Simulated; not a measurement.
# Zn_i in ZnO: formation energy and charge states

A Zn interstitial, placed in a void with 6 neighbours (Zn_i) in ZnO (P6₃mc), in a supercell of 72 atoms. The total energies were computed with r²SCAN. Zero on the horizontal axis is the valence edge.

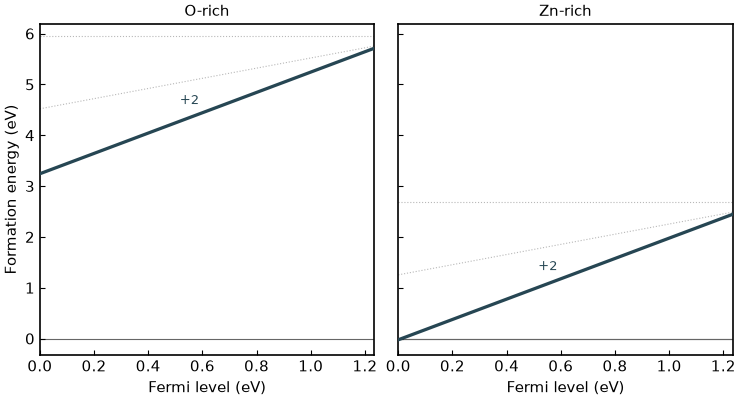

Of the charge states that were run, from +2 to −1, +2 is the lowest for every Fermi level in the gap, so no transition level lies there. Going from O-rich to Zn-rich conditions lowers all formation energies by 3.27 eV and leaves the transition levels where they are. Dotted lines continue the other charge states. Under Zn-rich conditions the energy falls below zero for some positions of the Fermi level, where the crystal would take up the defect by itself. Each limit is set by that element alone; where another compound of these elements is stable, the true range is narrower. Charge states from +2 to −1 were run. In charge state −1 carriers would sit in a band of the host, so it is left out. Only this site was run; in some charge states another one may be lower. The corrections for finite cell size reach 1.26 eV. The gap is 1.23 eV in r²SCAN, as a rule still less than the measured one.

Wall times in the study that this comes from, which may hold more runs than are used here, all on 4 threads of Arm Neoverse V2, shared host:

| run | level | formula | atoms | charge | k-mesh | cutoff | runs | wall time |
| --- | --- | --- | --- | --- | --- | --- | --- | --- |
| relaxation of atoms | r2SCAN, spin-polarised | Zn37O36 | 73 | -1 | 1×1×1 | 500 eV | 1 | 14 min |
| relaxation of atoms | r2SCAN | Zn37O36 | 73 | 0 | 1×1×1 | 500 eV | 1 | 4.4 min |
| relaxation of atoms | r2SCAN, spin-polarised | Zn37O36 | 73 | +1 | 1×1×1 | 500 eV | 1 | 7.2 min |
| relaxation of atoms | r2SCAN | Zn37O36 | 73 | +2 | 1×1×1 | 500 eV | 1 | 3.2 min |
| relaxation of atoms | r2SCAN, spin-polarised | Zn37O36 | 73 | 0 | 1×1×1 | 500 eV | 1 | 9.7 min |
| relaxation of atoms and bands | r2SCAN | ZnO | 4 | 0 | 3×3×2 | 500 eV | 1 | 5.7 s |
| SCF and fields at the nuclei, from a saved state | r2SCAN, spin-polarised | Zn37O36 | 73 | -1 | 2×2×2 | 500 eV | 1 | 8.1 min |
| SCF, from a saved state | r2SCAN | Zn37O36 | 73 | 0 | 2×2×2 | 500 eV | 4 | 2.7 to 3.1 min each |
| SCF and fields at the nuclei, from a saved state | r2SCAN, spin-polarised | Zn37O36 | 73 | +1 | 2×2×2 | 500 eV | 1 | 6.7 min |
| SCF, from a saved state | r2SCAN | Zn37O36 | 73 | +2 | 2×2×2 | 500 eV | 1 | 2.9 min |
| SCF and fields at the nuclei, from a saved state | r2SCAN, spin-polarised | Zn37O36 | 73 | 0 | 2×2×2 | 500 eV | 1 | 8.6 min |
| SCF and bands | r2SCAN | ZnO | 4 | 0 | 6×6×4 | 500 eV | 1 | 4.6 s |
| place-levels (post-processing) | r2SCAN | Zn37O36 | 73 | 0 | – | – | 1 | 0.46 s |

Each time is that of one step. Some steps read the files of earlier runs, which need not all be listed here.
